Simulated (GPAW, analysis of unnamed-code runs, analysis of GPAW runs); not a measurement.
# Substitutional B in diamond: charge-transition level, RPBE (GPAW), part 3 of 4

Aim: the charge-transition level of substitutional B in diamond, to be set beside the measurement. Set-up: RPBE, plane waves 500 eV, 64-site cell, RPBE lattice, k: the zone centre alone then 2x2x2 shifted, dielectric constants 5.7 and 5.7 (handbook). The model is a cell of 64 host atoms with 1 C taken out and 1 B put in. The level is the Fermi energy at which two charge states have equal formation energy, after a correction for the images of the charge.

GPAW 26.7.0; RPBE, plane waves 500 eV, 64-site cell, RPBE lattice, k: the zone centre alone then 2x2x2 shifted, dielectric constants 5.7 and 5.7 (handbook).

So far: Starting point; Relaxation, charge 0; Single point, charge 0.

## 4. Relaxation, charge −1

Level of this step: GPAW plane-wave PAW DFT, RPBE; relaxation of all atoms of a defect supercell (GPAW).

Contents of run.py:

```python
import numpy as np
from ase.io import read, write
from ase.parallel import parprint, world
from gpaw import GPAW, PW
from ase.optimize import BFGS

atoms = read('POSCAR')
calc = GPAW(mode=PW(500),
            xc='RPBE',
            kpts={'size': (1, 1, 1), 'gamma': True},
            charge=-1,
            occupations={'name': 'fermi-dirac', 'width': 0.01},
            nbands=136,
            convergence={'density': 1e-05, 'forces': 0.001},
            maxiter=150,
            symmetry='off',
            txt='gpaw.txt')
atoms.calc = calc
opt = BFGS(atoms, trajectory='relax.traj', logfile='-')
done = opt.run(fmax=0.02, steps=80)
parprint('Converged:', done)
energy = atoms.get_potential_energy()
forces = atoms.get_forces()
parprint(f'Energy: {energy:.6f} eV, largest force {np.linalg.norm(forces, axis=1).max():.4f} eV/A')
calc.write('gs.gpw')
write('final.xyz', atoms)
for s in range(calc.get_number_of_spins()):
    parprint('Levels (eV), spin', s, calc.get_eigenvalues(kpt=0, spin=s)[-16:].round(3))
```

Contents of POSCAR:

```
C  B  C 
 1.0000000000000000
     7.1774074939205956   -0.0000000000000004    0.0000000000000000
     0.0000000000000018    7.1774074939206010    0.0000000000000000
    -0.0000000000000018   -0.0000000000000031    7.1774074939206018
 C   B   C  
   7   1  56
Direct
 -0.0027697501221028 -0.0058665956204473  0.2474620998002390
 -0.0067602942777803  0.2486351067910258  0.0009822836826470
[... 1 atom line left out ...]
  0.2527223559534714  0.2462835842255317  0.2447744450643198
  0.1255118032963813  0.1319467239191705  0.3751023240592943
  0.1263676786213738  0.3811397972934499  0.1279936149117787
  0.3787743634663320  0.1299793821389752  0.1219195259958278
  0.3721569812474160  0.3751288565564490  0.3686415389112209
[... 12 atom lines left out ...]
  0.1302503480756980  0.6242618471727587  0.3795186681039786
[... 5 atom lines left out ...]
  0.2442499576329873  0.5038020520356780  0.4989946132783625
[... 3 atom lines left out ...]
  0.3741480603011416  0.6211186779649766  0.6192782061246505
[... 5 atom lines left out ...]
  0.6199017031699273  0.1237025064498959  0.3795665376963965
[... 4 atom lines left out ...]
  0.4987455736198585  0.2556781846585775  0.4961641142652237
[... 6 atom lines left out ...]
  0.5016230292145529  0.5028795157197138  0.2438678263666612
[... 3 atom lines left out ...]
  0.6183832970348820  0.6254052308605560  0.3771411250713768
[... 10 atom lines left out ...]
  0.8814988367742765  0.8724915037965026  0.8750441999006869
```

On the command line:

```sh
OMP_NUM_THREADS=1 mpirun -n 4 gpaw python run.py > stdout
```

Log:

```text
__  _  _
 | _ |_)|_||  |
 |__||  | ||/\| - 26.7.0

Input parameters:
  mode=PW(ecut=500.0),
  charge=-1,
  convergence={'density': 1e-05, 'forces': 0.001},
  kpts=MonkhorstPack(size=(1, 1, 1), gamma=True),
  maxiter=150,
  nbands=136,
  occupations=Occupations(name='fermi-dirac', width=0.01),
  symmetry=Symmetry(point_group=False, time_reversal=False),
  xc=XC(name='RPBE')

Diagonalizing LCAO Hamiltonian
Converting LCAO to pw mode

                 C        C
            C  C     C C
         C   C C  C   C C
          C  C  C C      C
       C  CC    CC C C    C
            CCC     C CC
        C      B C   C CC
         CCC C    C C
          C  C  C  C C   C
       C   C  C C   C C
        C     C  C     C
           C        C

Atoms  # Å, Bohr magnetons
|    | symbol |         x |         y |         z |    initial magnetic moments |
|----|--------|-----------|-----------|-----------|-----------------------------|
|  0 |      C | -0.019880 | -0.042107 |  1.776136 | ( 0.0000,  0.0000,  0.0000) |
|  1 |      C | -0.048521 |  1.784555 |  0.007050 | ( 0.0000,  0.0000,  0.0000) |
|  2 |      C |  1.800519 | -0.032350 | -0.037622 | ( 0.0000,  0.0000,  0.0000) |
|  3 |      C |  1.813891 |  1.767678 |  1.756846 | ( 0.0000,  0.0000,  0.0000) |
|  4 |      C |  0.900849 |  0.947035 |  2.692262 | ( 0.0000,  0.0000,  0.0000) |
|  5 |      C |  0.906992 |  2.735596 |  0.918662 | ( 0.0000,  0.0000,  0.0000) |
|  6 |      C |  2.718618 |  0.932915 |  0.875066 | ( 0.0000,  0.0000,  0.0000) |
|  7 |      B |  2.671122 |  2.692453 |  2.645891 | ( 0.0000,  0.0000,  0.0000) |
|  8 |      C |  0.033654 |  0.026446 |  5.408901 | ( 0.0000,  0.0000,  0.0000) |
|  9 |      C | -0.046222 |  1.811017 |  3.597966 | ( 0.0000,  0.0000,  0.0000) |
| 10 |      C |  1.761324 | -0.030842 |  3.567304 | ( 0.0000,  0.0000,  0.0000) |
| 11 |      C |  1.843012 |  1.801905 |  5.391722 | ( 0.0000,  0.0000,  0.0000) |
| 12 |      C |  0.907917 |  0.881797 |  6.233884 | ( 0.0000,  0.0000,  0.0000) |
| 13 |      C |  0.876537 |  2.736196 |  4.477002 | ( 0.0000,  0.0000,  0.0000) |
| 14 |      C |  2.665272 |  0.884412 |  4.526472 | ( 0.0000,  0.0000,  0.0000) |
| 15 |      C |  2.706776 |  2.674702 |  6.235685 | ( 0.0000,  0.0000,  0.0000) |
| 16 |      C | -0.032552 |  3.551856 |  1.803439 | ( 0.0000,  0.0000,  0.0000) |
[...]
Unit cell  # Å
| periodic |         x |         y |        z |  lengths |    angles |
|----------|-----------|-----------|----------|----------|-----------|
|      yes |  7.177407 | -0.000000 | 0.000000 | 7.177407 | 90.000000 |
|      yes |  0.000000 |  7.177407 | 0.000000 | 7.177407 | 90.000000 |
|      yes | -0.000000 | -0.000000 | 7.177407 | 7.177407 | 90.000000 |

Number of symmetries: 1
Symmetry operations  # r_c * U_cc + t_c -> r_c
|   | kind |            matrix            |
|---|------|------------------------------|
| 0 |  E   |  1, 0, 0,  0, 1, 0,  0, 0, 1 |

BZ-sampling:
  Number of BZ points: 1
  Number of IBZ points: 1

  Monkhorst-Pack size: [1, 1, 1]
  Monkhorst-Pack shift: [0, 0, 0]

K-points  # in reciprocal-cell coordinates
|   |                                coordinates |     weight |
|---|--------------------------------------------|------------|
| 0 | (  0.00000000,   0.00000000,   0.00000000) | 1.00000000 |

Plane wave coefficients: 4718
Cutoff: 500.0 eV

Spin-components: 1 (collinear spins)
Bands:           136
Projectors:      320
Spin-degeneracy: 2
Datatype:        float64

Density:
  Valence electrons: 255.0
  Components: 1
  Grid points: [40 40 40]
  Charge: -1.0  # |e|

Potential:
  Grid points: [40 40 40]

species:
  C:
    name:    Carbon
    Z:       6.0
    valence: 4
    core:    2
    charge:  0.0  # [|e|]
    compensation charges:
      type: gauss
      rc: 0.20  # [Å]
      lmax: 2
    cutoffs:
      filter: 1.14  # [Å]
      core: 1.14  # [Å]
    projectors
    | kind |    occ | energy [eV] | rcut [Å] |
    |------|--------|-------------|----------|
    |   2s |  2.000 |     -13.815 |    0.635 |
    |   2p |  2.000 |      -5.254 |    0.635 |
    |    s |        |      13.396 |    0.635 |
    |    p |        |      21.957 |    0.635 |
    |    d |        |       0.000 |    0.635 |

    Using partial waves for C as LCAO basis

  B:
    name:    Boron
    Z:       5.0
    valence: 3
    core:    2
    charge:  0.0  # [|e|]
    compensation charges:
      type: gauss
      rc: 0.20  # [Å]
      lmax: 2
    cutoffs:
      filter: 1.14  # [Å]
      core: 1.38  # [Å]
    projectors
    | kind |    occ | energy [eV] | rcut [Å] |
    |------|--------|-------------|----------|
    |   2s |  2.000 |      -9.489 |    0.635 |
    |   2p |  1.000 |      -3.587 |    0.635 |
    |    s |        |      17.723 |    0.635 |
    |    p |        |      23.625 |    0.635 |
    |    d |        |       0.000 |    0.635 |

    Using partial waves for B as LCAO basis

Reference energy: -65520.088667  # eV

eigensolver:
  PPCG
  Converge bands: occupied
  niter=2

density mixing:
  MSR1-Mixer
  Pratt-step length: 0.05
  Maximum mixing coefficient: 0.75
  Old densities: 10
  SVD Regularization: 0.005
  Good broyden scale: 1.0
  Trust region scale: 1.0
  Backstep threshold: 4.0
  History deletion threshold: 6.0
  Fourier metric: weight=20.0, sigma=0.015

occupation numbers:
  Fermi-Dirac:
    width: 0.0100  # eV

poisson solver:
  ecut: 4000.0  # eV
  uniform background charge: -1.0  # electrons

xc functional:
  name: RPBE with 2 nearest neighbor stencil

convergence criteria:
- Maximum integral of absolute [dens]ity change: 1e-05 electrons / valence electron
- Maximum change in the atomic [forces] across last 2 cycles: 0.001 eV/Ang OR
Maximum error relative to the maximum force is below inf
- Maximum [total energy] change in last 3 cyles: 0.0005 eV / valence electron
- Maximum integral of absolute [eigenst]ate change: 4e-08 eV^2 / valence electron
maximum number of iterations: 150

SCF iterations
|iter     | |      energy | eigst |  dens |force |
|---------|-|-------------|-------|-------|------|
|iter:   1| | -541.416394 | +0.10 |       |      |
|iter:   2| | -539.185947 | -2.01 | -0.80 |      |
|iter:   3| | -526.236835 | -1.24 | -0.83 |      |
|iter:   4| | -526.064385 | -2.04 | -1.47 |      |
|iter:   5| | -526.045027 | -2.74 | -2.23 |      |
|iter:   6| | -526.041896c| -3.63 | -2.53 |      |
|iter:   7| | -526.042203c| -4.89 | -3.01 |      |
|iter:   8| | -526.042214c| -5.95 | -3.69 |      |
|iter:   9| | -526.042218c| -6.66 | -4.19 |      |
|iter:  10| | -526.042219c| -7.36 | -4.61 |      |
[...]
Fermi level: 13.666
Eigenvalues  # (at kpt = [0.000, 0.000, 0.000])
| band index |      eig [eV] | occ [0-2] |
|------------|---------------|-----------|
[...]
|        ... |               |           |
[...]
Gap: 4.096 eV
Transition (v -> c):
  (s=0, k=0, n=127, [0.00, 0.00, 0.00]) -> (s=0, k=0, n=128, [0.00, 0.00, 0.00])
No difference between direct/indirect transitions

Forces  # eV/Ang
|        x |        y |        z |
|----------|----------|----------|
[...]
C        C
            C  C     C C
         C   C C  C   C C
          C C   C C  C   C
       C  CC    CC CC     C
            CCC      CCC
        C      B C    CCC
         CCC C    C C
          C C   C  C C   C
       C   C C  C   C C
        C     C  C     C
           C        C

Atoms  # Å, Bohr magnetons
|    | symbol |         x |         y |         z |    initial magnetic moments |
|----|--------|-----------|-----------|-----------|-----------------------------|
[...]
|  7 |      B |  2.691662 |  2.689403 |  2.687756 | ( 0.0000,  0.0000,  0.0000) |
[...]
Unit cell  # Å
| periodic |         x |         y |        z |  lengths |    angles |
|----------|-----------|-----------|----------|----------|-----------|
|      yes |  7.177407 | -0.000000 | 0.000000 | 7.177407 | 90.000000 |
|      yes |  0.000000 |  7.177407 | 0.000000 | 7.177407 | 90.000000 |
|      yes | -0.000000 | -0.000000 | 7.177407 | 7.177407 | 90.000000 |

convergence criteria:
- Maximum integral of absolute [dens]ity change: 1e-05 electrons / valence electron
- Maximum change in the atomic [forces] across last 2 cycles: 0.001 eV/Ang OR
Maximum error relative to the maximum force is below inf
- Maximum [total energy] change in last 3 cyles: 0.0005 eV / valence electron
- Maximum integral of absolute [eigenst]ate change: 4e-08 eV^2 / valence electron
maximum number of iterations: 150

SCF iterations
|iter     | |      energy | eigst |  dens |force |
|---------|-|-------------|-------|-------|------|
|iter:   1| | -529.789165c| -4.64 |       |      |
|iter:   2| | -529.789131c| -6.36 | -3.58 |      |
|iter:   3| | -529.789001c| -5.67 | -3.62 |      |
|iter:   4| | -529.788991c| -6.80 | -3.97 |      |
|iter:   5| | -529.788990c| -7.35 | -4.31 |      |
|iter:   6| | -529.788990c| -7.59c| -4.71 |      |
|iter:   7| | -529.788990c| -8.01c| -5.08c|-1.41 |
|iter:   8| | -529.788990c| -8.68c| -5.68c|-3.71c|

Converged in 8 steps
Energy contributions relative to reference atoms: (reference = -65520.088667)

Energy contributions:
  Kinetic:         549.419465
  Coulomb:        -490.196788
  Zero:              0.739341
  External:          0.000000
  Xc:             -589.751008
  Entropy:          -0.000000
  Spinorbit:         0.000000
  ----------------------------
  Free energy:    -529.788990
  Extrapolated:   -529.788990

dipole moment: (-3.383251, 81.025876, 109.019890)  # |e|*Ang

Fermi level: 13.666
Eigenvalues  # (at kpt = [0.000, 0.000, 0.000])
| band index |      eig [eV] | occ [0-2] |
|------------|---------------|-----------|
[...]
|        ... |               |           |
[...]
Gap: 4.097 eV
Transition (v -> c):
  (s=0, k=0, n=127, [0.00, 0.00, 0.00]) -> (s=0, k=0, n=128, [0.00, 0.00, 0.00])
No difference between direct/indirect transitions

Forces  # eV/Ang
|        x |        y |        z |
|----------|----------|----------|
[...]
C        C
            C  C     C C
         C   C C  C   C C
          C C   C C  C   C
       C  CC    CC CC     C
            CCC      CCC
        C      B C    CCC
         CCC C    C C
          C C   C  C C   C
       C   C C  C   C C
        C     C  C     C
           C        C

Atoms  # Å, Bohr magnetons
|    | symbol |         x |         y |         z |    initial magnetic moments |
|----|--------|-----------|-----------|-----------|-----------------------------|
[...]
|  7 |      B |  2.692390 |  2.689358 |  2.687957 | ( 0.0000,  0.0000,  0.0000) |
[...]
| 56 |      C |  3.588813 |  3.585183 |  5.377159 | ( 0.0000,  0.0000,  0.0000) |
| 57 |      C |  3.588861 |  5.378686 |  3.583601 | ( 0.0000,  0.0000,  0.0000) |
| 58 |      C |  5.382127 |  3.585327 |  3.583881 | ( 0.0000,  0.0000,  0.0000) |
| 59 |      C |  5.383705 |  5.379494 |  5.378484 | ( 0.0000,  0.0000,  0.0000) |
| 60 |      C |  4.486882 |  4.482803 |  6.274804 | ( 0.0000,  0.0000,  0.0000) |
| 61 |      C |  4.486961 |  6.276107 |  4.481813 | ( 0.0000,  0.0000,  0.0000) |
| 62 |      C |  6.279915 |  4.483088 |  4.481555 | ( 0.0000,  0.0000,  0.0000) |
| 63 |      C |  6.282340 |  6.278010 |  6.277046 | ( 0.0000,  0.0000,  0.0000) |

Unit cell  # Å
| periodic |         x |         y |        z |  lengths |    angles |
|----------|-----------|-----------|----------|----------|-----------|
|      yes |  7.177407 | -0.000000 | 0.000000 | 7.177407 | 90.000000 |
|      yes |  0.000000 |  7.177407 | 0.000000 | 7.177407 | 90.000000 |
|      yes | -0.000000 | -0.000000 | 7.177407 | 7.177407 | 90.000000 |

convergence criteria:
- Maximum integral of absolute [dens]ity change: 1e-05 electrons / valence electron
- Maximum change in the atomic [forces] across last 2 cycles: 0.001 eV/Ang OR
Maximum error relative to the maximum force is below inf
- Maximum [total energy] change in last 3 cyles: 0.0005 eV / valence electron
- Maximum integral of absolute [eigenst]ate change: 4e-08 eV^2 / valence electron
maximum number of iterations: 150

SCF iterations
|iter     | |      energy | eigst |  dens |force |
|---------|-|-------------|-------|-------|------|
|iter:   1| | -529.789371c| -5.11 |       |      |
|iter:   2| | -529.789356c| -6.81 | -3.78 |      |
|iter:   3| | -529.789304c| -6.05 | -3.82 |      |
|iter:   4| | -529.789300c| -7.11 | -4.17 |      |
|iter:   5| | -529.789299c| -7.71c| -4.50 |      |
|iter:   6| | -529.789299c| -8.03c| -4.90 |      |
|iter:   7| | -529.789299c| -8.50c| -5.29c|-1.65 |
|iter:   8| | -529.789299c| -9.05c| -5.88c|-3.84c|

Converged in 8 steps
Energy contributions relative to reference atoms: (reference = -65520.088667)

Energy contributions:
  Kinetic:         549.417679
  Coulomb:        -490.195478
  Zero:              0.739341
  External:          0.000000
  Xc:             -589.750841
  Entropy:          -0.000000
  Spinorbit:         0.000000
  ----------------------------
  Free energy:    -529.789299
  Extrapolated:   -529.789299

dipole moment: (-3.370813, 52.588375, 109.022544)  # |e|*Ang

Fermi level: 13.666
Eigenvalues  # (at kpt = [0.000, 0.000, 0.000])
| band index |      eig [eV] | occ [0-2] |
|------------|---------------|-----------|
[...]
|        ... |               |           |
[...]
|        128 |        16.192 |     0.000 |
|        129 |        16.193 |     0.000 |
|        130 |        16.271 |     0.000 |
|        131 |        16.271 |     0.000 |
|        132 |        16.272 |     0.000 |
|        133 |        16.360 |     0.000 |
|        134 |        16.636 |     0.000 |
|        135 |        16.650 |     0.000 |

Gap: 4.098 eV
Transition (v -> c):
  (s=0, k=0, n=127, [0.00, 0.00, 0.00]) -> (s=0, k=0, n=128, [0.00, 0.00, 0.00])
No difference between direct/indirect transitions

Forces  # eV/Ang
|        x |        y |        z |
|----------|----------|----------|
[...]
| -0.00061 |  0.00528 | -0.00511 |  # C   56
| -0.00256 |  0.00129 |  0.00383 |  # C   57
|  0.00116 | -0.00395 | -0.00312 |  # C   58
| -0.00439 |  0.00535 | -0.00156 |  # C   59
| -0.00041 |  0.00770 |  0.00269 |  # C   60
| -0.00396 |  0.00450 | -0.00327 |  # C   61
|  0.00594 |  0.00007 |  0.00353 |  # C   62
| -0.01534 | -0.00422 | -0.00480 |  # C   63

# Writing to gs.gpw (mode='')
```

Relaxation path:

| step | energy less that of the first step (eV) |
| --- | --- |
| 0 | 0.0000 |
| 1 | -3.3483 |
| 2 | -3.6351 |
| 3 | -3.7129 |
| 4 | -3.7356 |
| 5 | -3.7429 |
| 6 | -3.7458 |
| 7 | -3.7468 |
| 8 | -3.7471 |

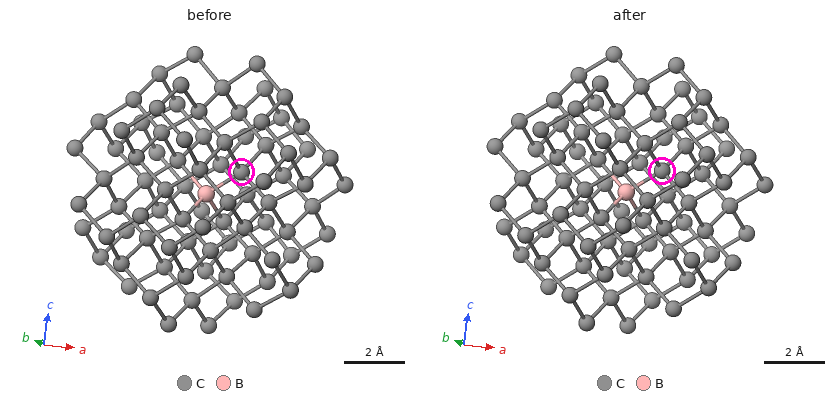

Before and after: the atoms that start within 5 Å of the centre. C42, which moves most, is ringed if it is among them.

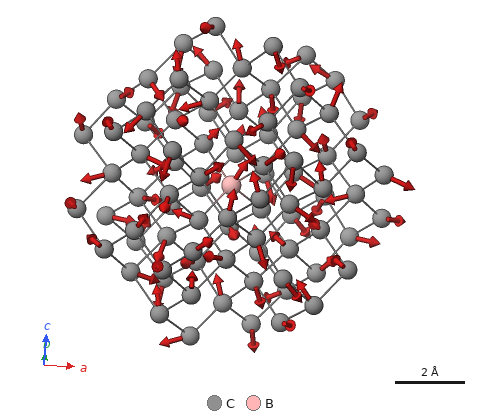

Displacements in the relaxation near the centre, exaggerated; the longest in the cell stands for 0.09 Å.

The atoms that moved most (Å):

| atom | dx | dy | dz | length |
| --- | --- | --- | --- | --- |
| C42 | 0.033 | -0.065 | 0.046 | 0.087 |
| C6 | -0.013 | -0.057 | -0.030 | 0.065 |
| C53 | 0.053 | -0.001 | -0.030 | 0.061 |
| C5 | -0.007 | -0.056 | -0.015 | 0.059 |
| C7 | -0.036 | -0.042 | 0.014 | 0.057 |
| C15 | 0.039 | 0.006 | -0.040 | 0.056 |
| C10 | 0.049 | -0.018 | -0.014 | 0.054 |
| C55 | 0.049 | -0.023 | -0.001 | 0.054 |

Neighbours of B8 at the end:

| atom | distance (Å) |
| --- | --- |
| C4 | 1.593 |
| C27 | 1.593 |
| C49 | 1.593 |
| C42 | 1.593 |
| C14 | 2.543 |
| C6 | 2.543 |
| C5 | 2.543 |
| C7 | 2.543 |
| C15 | 2.544 |
| C21 | 2.544 |
| C53 | 2.544 |
| C31 | 2.544 |
| C23 | 2.544 |
| C37 | 2.544 |
| C46 | 2.544 |
| C38 | 2.544 |

From the first step to the last the energy fell by 3.747 eV, and the largest move was 0.09 Å (C42). Judged within 0.08 Å, the space group went from P1 to P-43m.

(Part 3 of 4 ends here.)

[Logs are printed without paths, hosts, clocks, repeated set-up lines and the standing remarks that a program may print on its own settings, such as how far it seeks lower states.]

[Hosts, paths, dates, database ids (printed as entryN), source tags and the programs' standing remarks are cut or masked in the printed files.]

[For some hosts the program warned that the k-mesh of the response run may be too coarse for force constants and the static dielectric constant; such warnings are not shown here.]
